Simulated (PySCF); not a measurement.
# CH2Cl2 (dichloromethane) at B3LYP/STO-3G

What is the vertical singlet–triplet gap of CH2Cl2 (dichloromethane) at B3LYP/STO-3G? The job is set up through a Python script.

The results are computed with PySCF 2.14.0.

7 further runs of the same task are left out: 1 that didn't finish, 6 set aside as unsound or not needed.

### 1 The molecule

CH2Cl2 has 5 atoms, charge 0, and is taken as a singlet. As SMILES, `ClCCl`. The coordinates come from a PBE0-D4/def2-TZVP relaxation.

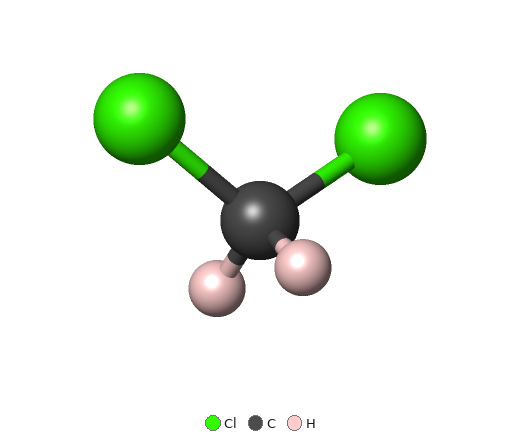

The structure, seen from a chosen angle (chlorine green, carbon dark grey, hydrogen pink).

### 2 The energy at B3LYP/STO-3G

geometry.xyz reads:

```xyz
5

Cl     1.630750    -0.338670     0.265360
C     -0.101090    -0.082670     0.062890
Cl    -0.474220     1.284450    -0.984760
H     -0.525010    -0.976700    -0.384090
H     -0.530410     0.113600     1.040610
```

job.py reads:

```python
from pyscf import gto, dft

mol = gto.M(
    atom='geometry.xyz',
    verbose=4,
    basis='sto-3g',
    max_memory=1860,
)

ks = dft.RKS(mol)
ks.xc = 'b3lyp'
ks.grids.level = 5
ks.conv_tol = 1e-10
ks.kernel()
if not ks.converged:
    ks = ks.newton().run(ks.mo_coeff, ks.mo_occ)

e_tot = ks.e_tot
print('E(%s) = %.9f' % ('B3LYP', e_tot))
```

Started as:

```
$ OMP_NUM_THREADS=1 python job.py
```

The log of the run:

```text
PySCF version 2.14.0

[INPUT] num. atoms = 5
[INPUT] num. electrons = 42
[INPUT] charge = 0
[INPUT] spin (= nelec alpha-beta = 2S) = 0
[INPUT] symmetry False subgroup None
[INPUT] Mole.unit = angstrom
[INPUT] Symbol           X                Y                Z      unit          X                Y                Z       unit  Magmom
[INPUT]  1 Cl     1.630750000000  -0.338670000000   0.265360000000 AA    3.081670877634  -0.639993546606   0.501457724415 Bohr   0.0
[INPUT]  2 C     -0.101090000000  -0.082670000000   0.062890000000 AA   -0.191032413932  -0.156223658718   0.118844875974 Bohr   0.0
[INPUT]  3 Cl    -0.474220000000   1.284450000000  -0.984760000000 AA   -0.896145922791   2.427258720698  -1.860926698427 Bohr   0.0
[INPUT]  4 H     -0.525010000000  -0.976700000000  -0.384090000000 AA   -0.992125112658  -1.845695505863  -0.725824907184 Bohr   0.0
[INPUT]  5 H     -0.530410000000   0.113600000000   1.040610000000 AA   -1.002329633731   0.214672887751   1.966467902484 Bohr   0.0

nuclear repulsion = 134.840211906119
number of shells = 15
number of NR pGTOs = 75
number of NR cGTOs = 25
basis = sto-3g
ecp = {}

******** <class 'pyscf.dft.rks.RKS'> ********
method = RKS
initial guess = minao
damping factor = 0
level_shift factor = 0
DIIS = <class 'pyscf.scf.diis.CDIIS'>
diis_start_cycle = 1
diis_space = 8
diis_damp = 0
SCF conv_tol = 1e-10
SCF conv_tol_grad = None
SCF max_cycles = 50
direct_scf = True
direct_scf_tol = 1e-13
XC library pyscf.dft.libxc version 7.0.0
    S. Lehtola, C. Steigemann, M. J.T. Oliveira, and M. A.L. Marques.,  SoftwareX 7, 1–5 (2018)
XC functionals = b3lyp
    P. J. Stephens, F. J. Devlin, C. F. Chabalowski, and M. J. Frisch.,  J. Phys. Chem. 98, 11623 (1994)
radial grids:
    Treutler-Ahlrichs [JCP 102, 346 (1995); DOI:10.1063/1.469408] (M4) radial grids

becke partition: Becke, JCP 88, 2547 (1988); DOI:10.1063/1.454033
pruning grids: <function nwchem_prune>
grids dens level: 5
symmetrized grids: False
atomic radii adjust function: <function treutler_atomic_radii_adjust>
small_rho_cutoff = 0
Set gradient conv threshold to 1e-05
Initial guess from minao.
tot grids = 176160
init E= -948.797441896001
  HOMO = -0.346122294830396  LUMO = 0.0312907245413924  gap/eV = 10.26993
cycle= 1 E= -949.124967169483  delta_E= -0.328  |g|= 0.383  |ddm|= 2.78
  HOMO = -0.235498780514995  LUMO = 0.0457607172402039  gap/eV = 7.65346
cycle= 2 E= -949.097939240733  delta_E= 0.027  |g|= 0.516  |ddm|= 1.41
  HOMO = -0.247905683778047  LUMO = 0.109276463807284  gap/eV = 9.71942
cycle= 3 E= -949.186197789465  delta_E= -0.0883  |g|= 0.0121  |ddm|= 0.743
  HOMO = -0.25302626668803  LUMO = 0.105916422935701  gap/eV = 9.76733
cycle= 4 E= -949.186279928544  delta_E= -8.21e-05  |g|= 0.00121  |ddm|= 0.0325
  HOMO = -0.252964990664746  LUMO = 0.106282263711071  gap/eV = 9.77562
cycle= 5 E= -949.186280460376  delta_E= -5.32e-07  |g|= 7.61e-05  |ddm|= 0.00209
  HOMO = -0.252965001580599  LUMO = 0.106285574190989  gap/eV = 9.77571
cycle= 6 E= -949.186280463015  delta_E= -2.64e-09  |g|= 2.64e-06  |ddm|= 0.000178
  HOMO = -0.252964695930587  LUMO = 0.106285323382563  gap/eV = 9.77569
cycle= 7 E= -949.186280463018  delta_E= -2.96e-12  |g|= 7.33e-08  |ddm|= 6.39e-06
  HOMO = -0.25296471581405  LUMO = 0.10628530630126  gap/eV = 9.77569
Extra cycle  E= -949.186280463018  delta_E= -2.27e-13  |g|= 1.02e-08  |ddm|= 2.84e-07
converged SCF energy = -949.186280463018
E(B3LYP) = -949.186280463
```

Run time: 3 s. Hardware: 1 thread of Arm Neoverse V2, shared host; peak memory 0.22 GiB.

### 3 The triplet

job.py reads:

```python
from pyscf import gto, dft

mol = gto.Mole()
mol.atom = [
    ('Cl', (1.630750, -0.338670, 0.265360)),
    ('C', (-0.101090, -0.082670, 0.062890)),
    ('Cl', (-0.474220, 1.284450, -0.984760)),
    ('H', (-0.525010, -0.976700, -0.384090)),
    ('H', (-0.530410, 0.113600, 1.040610)),
]
mol.max_memory = 1860
mol.spin = 2
mol.basis = 'sto-3g'
mol.verbose = 3
mol.build()

calc0 = dft.UKS(mol)
calc0.xc = 'b3lyp'
calc0.conv_tol = 1e-10
calc0.grids.level = 5
calc0.kernel()
if not calc0.converged:
    calc0 = calc0.newton().run(calc0.mo_coeff, calc0.mo_occ)

etot = calc0.e_tot
print('Final energy', etot)
```

Started as:

```
$ OMP_NUM_THREADS=1 python job.py
```

The log of the run:

```text
WARN: HOMO 0.0312907245414057 >= LUMO -0.346122294830397

WARN: HOMO 0.0553014117264949 >= LUMO -0.164462167679438

WARN: HOMO 0.0744270333113336 >= LUMO -0.174098043768519

WARN: HOMO 0.0615284333422814 >= LUMO -0.177443003719408

WARN: HOMO 0.0619689360205379 >= LUMO -0.176627495933952

WARN: HOMO 0.0619322651764012 >= LUMO -0.176709414676643

WARN: HOMO 0.0619043079370925 >= LUMO -0.176771852542812

WARN: HOMO 0.0618993770371686 >= LUMO -0.176760929009133

WARN: HOMO 0.0618991836286458 >= LUMO -0.176760727457406

WARN: HOMO 0.0618989997332836 >= LUMO -0.176760928941169

WARN: HOMO 0.0618990069474526 >= LUMO -0.176760932885103

converged SCF energy = -948.889225169488  <S^2> = 2.0006346  2S+1 = 3.0004231
Final energy -948.8892251694883
```

Wall time 6 s (1 thread of Arm Neoverse V2, shared host); peak memory 0.23 GiB.

### 4 Results

At B3LYP/STO-3G:

| quantity | value |
| --- | --- |
| singlet: total energy | -949.18628 Eh |
| singlet: dipole moment | 1.97 D |
| singlet: HOMO energy | -6.88 eV |
| singlet: LUMO energy | 2.89 eV |
| singlet: HOMO–LUMO gap | 9.78 eV |
| triplet: total energy | -948.88923 Eh |
| triplet: dipole moment | 1.86 D |
| triplet: ⟨S²⟩ | 2.001 |
| vertical energy of the triplet above the singlet | 8.083 eV |

**Reading.** At this shape the triplet lies 8.08 eV (186 kcal/mol) above the singlet. In a minimal basis such a difference can be off by several eV, whatever the method. Mulliken charges (singlet) run from -0.11 on C2 to +0.14 on H4; they depend strongly on the basis. Mulliken charges (triplet) run from -0.17 on C2 to +0.12 on H4.
